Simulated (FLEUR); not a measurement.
**Energy of Sn$_{3}$Se along an even scaling of the cell**

System: Sn$_{3}$Se (Fm-3m, 4 atoms in the cell).
Method: Kohn-Sham DFT of a periodic cell, PBE, all-electron, no spin polarisation (FLEUR MaX-R8.1 (later development tree)).

The 5 runs differ only in the geometry, by an even scaling of the cell at fixed fractional positions. The structure derives from a Materials Project entry.

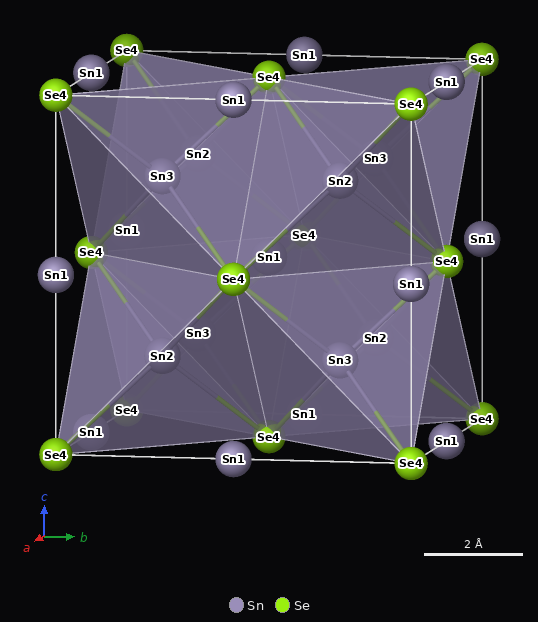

Figure 1. The structure of run 3 (polyhedral view of the cell 4 times as large as that of the calculation, set on its symmetry axes, seen slightly off an axis; polyhedra are completed across the faces of the cell; atoms are numbered from 1 in the order of the input). An atom can appear more than once, as a periodic image.

**Input of run 3**
```
<?xml version="1.0" encoding="UTF-8" standalone="no"?>
<fleurInput fleurInputVersion="0.39">
   <comment>
      Sn3Se                                                                                               
   </comment>
   <calculationSetup>
      <cutoffs Kmax="4.1" Gmax="12.7" GmaxXC="12.7" numbands="0"/>
      <scfLoop itmax="60" minDistance="0.00001" maxIterBroyd="15" imix="Anderson" alpha="0.05" precondParam="0.0" spinf="2.0" sdNocoIR="T"/>
      <coreElectrons ctail="T" frcor="F" kcrel="0" coretail_lmax="0"/>
      <xcFunctional name="pbe" relativisticCorrections="F"/>
      <magnetism jspins="1"/>
      <soc l_soc="F" theta="0.0" phi="0.0" spav="F"/>
      <expertModes spex="0" secvar="F"/>
      <geometryOptimization l_f="F" forcealpha="1.0" forcemix="BFGS" epsdisp="0.00001" epsforce="0.00001"/>
      <ldaU l_linMix="F" mixParam="0.05" spinf="1.0"/>
   </calculationSetup>
   <cell>
      <bzIntegration valenceElectrons="82.0" mode="hist" fermiSmearingEnergy="0.00183747">
         <kPointListSelection listName="default-1"/>
         <!-- k-points included here -->
         <xi:include xmlns:xi="http://www.w3.org/2001/XInclude" href="kpts.xml"> </xi:include>
      </bzIntegration>
      <!-- symmetry operations included here -->
      <xi:include xmlns:xi="http://www.w3.org/2001/XInclude" href="sym.xml"> </xi:include>
      <bulkLattice scale="1.0">
         <bravaisMatrix>
            <row-1>    0.0000000000000000     7.0546084053369942     7.0546084053369942</row-1>
            <row-2>    7.0546084053369942     0.0000000000000000     7.0546084053369942</row-2>
            <row-3>    7.0546084053369942     7.0546084053369942     0.0000000000000000</row-3>
         </bravaisMatrix>
      </bulkLattice>
   </cell>
   <atomSpecies>
      <species name="Tin (Sn)" element="Sn" atomicNumber="50">
         <mtSphere radius="2.66" gridPoints="879" logIncrement="0.015"/>
         <atomicCutoffs lmax="10" lnonsphr="10"/>
         <electronConfig flipSpins="F">
            <coreConfig>(1s1/2) (2s1/2) (2p1/2) (2p3/2) (3s1/2) (3p1/2) (3p3/2) (3d3/2) (3d5/2)</coreConfig>
            <valenceConfig>(4s1/2) (4p1/2) (4p3/2) (5s1/2) (4d3/2) (4d5/2) (5p1/2) (5p3/2)</valenceConfig>
            <stateOccupation state="(5p1/2)" spinUp="0.333333" spinDown="0.333333"/>
            <stateOccupation state="(5p3/2)" spinUp="0.666667" spinDown="0.666667"/>
         </electronConfig>
         <energyParameters s="5" p="5" d="4" f="4"/>
         <lo type="SCLO" l="0" n="4" eDeriv="0"/>
         <lo type="SCLO" l="1" n="4" eDeriv="0"/>
         <lo type="SCLO" l="1" n="4" eDeriv="1"/>
         <lo type="SCLO" l="2" n="4" eDeriv="2"/>
         <lo type="SCLO" l="3" n="4" eDeriv="2"/>
      </species>
      <species name="Selenium (Se)" element="Se" atomicNumber="34">
         <mtSphere radius="2.66" gridPoints="879" logIncrement="0.014"/>
         <atomicCutoffs lmax="10" lnonsphr="10"/>
         <electronConfig flipSpins="F">
            <coreConfig>(1s1/2) (2s1/2) (2p1/2) (2p3/2) (3s1/2) (3p1/2) (3p3/2)</coreConfig>
            <valenceConfig>(3d3/2) (3d5/2) (4s1/2) (4p1/2) (4p3/2)</valenceConfig>
            <stateOccupation state="(4p1/2)" spinUp="0.666667" spinDown="0.666667"/>
            <stateOccupation state="(4p3/2)" spinUp="1.333333" spinDown="1.333333"/>
         </electronConfig>
         <energyParameters s="4" p="4" d="4" f="4"/>
         <lo type="SCLO" l="2" n="3" eDeriv="0"/>
         <lo type="SCLO" l="0" n="4" eDeriv="2"/>
         <lo type="SCLO" l="1" n="4" eDeriv="2"/>
         <lo type="SCLO" l="3" n="4" eDeriv="2"/>
      </species>
   </atomSpecies>
   <atomGroups>
      <atomGroup species="Tin (Sn)">
         <relPos label="                   1">1.000/2.000 1.000/2.000 1.000/2.000</relPos>
         <force calculate="T" relaxXYZ="TTT"/>
      </atomGroup>
      <atomGroup species="Tin (Sn)">
         <relPos label="                   2">-1.000/4.000 -1.000/4.000 -1.000/4.000</relPos>
         <relPos label="                   3">1.000/4.000 1.000/4.000 1.000/4.000</relPos>
         <force calculate="T" relaxXYZ="TTT"/>
      </atomGroup>
      <atomGroup species="Selenium (Se)">
         <relPos label="                   4">.0000000000 .0000000000 .0000000000</relPos>
         <force calculate="T" relaxXYZ="TTT"/>
      </atomGroup>
   </atomGroups>
   <output dos="F" band="F" slice="F">
      <checks vchk="F" cdinf="F"/>
      <bandDOS minEnergy="-.5*Htr" maxEnergy="0.5*Htr" sigma="0.015" storeEVData="T"/>
      <vacuumDOS vacdos="F" integ="F" star="F" nstars="0" locx1="0.0" locy1="0.0" locx2="0.0" locy2="0.0" nstm="0" tworkf="0.0"/>
      <unfoldingBand unfoldBand="F" supercellX="1" supercellY="1" supercellZ="1"/>
      <plotting iplot="0" polar="F">
         <plot TwoD="T" vec1="  1.0  0.0  0.0" vec2="  0.0  1.0  0.0" vec3="  0.0  0.0  1.0" zero="  0.0  0.0  0.0" file="plot"/>
      </plotting>
      <chargeDensitySlicing numkpt="0" minEigenval="0.0" maxEigenval="0.0" nnne="0" pallst="F"/>
      <specialOutput eonly="F"/>
      <moessbauerParams electricFieldGradient="T" isomerShift="T" coreHyperfine="T" valenceHyperfine="T"/>
      <magneticCircularDichroism mcd="F" energyLo="-10.0" energyUp="0.0"/>
   </output>
  <!-- We include the file relax.xml here to enable relaxations (see documentation) -->
  <xi:include xmlns:xi="http://www.w3.org/2001/XInclude" href="relax.xml"> <xi:fallback/> </xi:include>
</fleurInput>
```

Lattice vectors (Å) and fractional positions of run 3:
```
   0.000000    3.733138    3.733138
   3.733138    0.000000    3.733138
   3.733138    3.733138    0.000000
Sn  0.500000  0.500000  0.500000
Sn  0.750000  0.750000  0.750000
Sn  0.250000  0.250000  0.250000
Se  0.000000  0.000000  0.000000
```

Run 4 has the same physical settings and fractional positions; its lattice vectors (Å) are:
```
   0.000000    3.782264    3.782264
   3.782264    0.000000    3.782264
   3.782264    3.782264    0.000000
```

**Results, with one run withheld**

```tsv
run	volume per atom (Å³)	free energy per atom, from the lowest run given (meV)
1	24.452	14.15
2	24.973	5.60
3	26.013	0.00
4	27.054	?
5	27.574	14.38
```

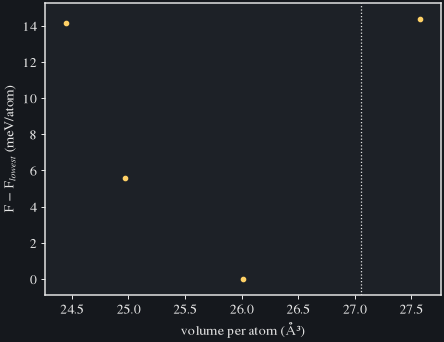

Figure 2. Free energy per atom of the runs given; the dotted line marks run 4.

What should run 4 give?

A quadratic polynomial in V^(−2/3) (the Birch–Murnaghan form), fitted to the 4 runs given, misses them by at most 0.06 meV per atom. With x = V^(−2/3) − 0.11480 Å⁻², it reads F = 0.20841 + 886.66 x + 6.8647e+05 x² (meV per atom). At run 4 it gives 6.91 meV per atom, and the run itself gives 7.00. The fit has its minimum at 25.928 Å³ per atom, where V d²F/dV² gives 49.1 GPa: the bulk modulus at this level, since symmetry fixes the shape and the positions.

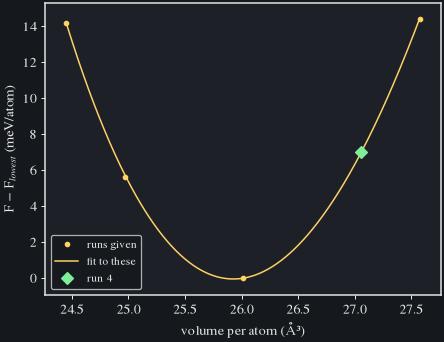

Figure 3. The fit and the withheld run.

**Output (run 4)**
```
Welcome to FLEUR        (www.flapw.de)
      MaX-Release 8.1          (www.max-centre.eu)

 ========== k-point set info ==========
 Selected k-point list: default-1
 k-point list type: mesh
 6 x 6 x 6
 Number of k points: 16

 ------------Calculation Setup---------------------------
 Number of MPI-tasks      :            1
 Number of PE/node        :            1
 Number of OMP-threads    :            1
 Most efficient MPI parallelization for:
           1           2           4           8          16
 Additional eigenvalue parallelization possible
 Number of basis functions:         1009
 Approximate size of matrices (H+S) per k-point:         0.015 GB
 --------------------------------------------------------

 Iteration:     1   Distance:       4.90695419 me/bohr^3

 Iteration:     2   Distance:       4.33438088 me/bohr^3

 Iteration:     3   Distance:       2.53959269 me/bohr^3

 Iteration:     4   Distance:       1.97041076 me/bohr^3

 Iteration:     5   Distance:       0.71374578 me/bohr^3

 Iteration:     6   Distance:       0.17965250 me/bohr^3

 Iteration:     7   Distance:       0.14390404 me/bohr^3

 Iteration:     8   Distance:       0.05123132 me/bohr^3

 Iteration:     9   Distance:       0.00932246 me/bohr^3

 Iteration:    10   Distance:       0.00874808 me/bohr^3

 Iteration:    11   Distance:       0.00198862 me/bohr^3

 Iteration:    12   Distance:       0.00108349 me/bohr^3

 Iteration:    13   Distance:       0.00022858 me/bohr^3

 Iteration:    14   Distance:       0.00022070 me/bohr^3

 Iteration:    15   Distance:       0.00014106 me/bohr^3

 Iteration:    16   Distance:       0.00011316 me/bohr^3

 Iteration:    17   Distance:       0.00003384 me/bohr^3

 Iteration:    18   Distance:       0.00001225 me/bohr^3

 Iteration:    19   Distance:       0.00000362 me/bohr^3

 ********************************************************************
 Run finished successfully
 Stop message:
   all done
 ********************************************************************
```

Wall times with 4 atoms in the input: PBE equation of state (4 runs), 1.9 to 2.6 min each; PBE band structure, 2.6 min. They ran on one thread of Arm Neoverse V2. Launch command of the longest: `inpgen -f crystal.txt -profile fastHighL; fleur_MPI; fleur_MPI (bands)`. This isn't a like-for-like benchmark. The hosts were shared with other jobs, which can slow a run.
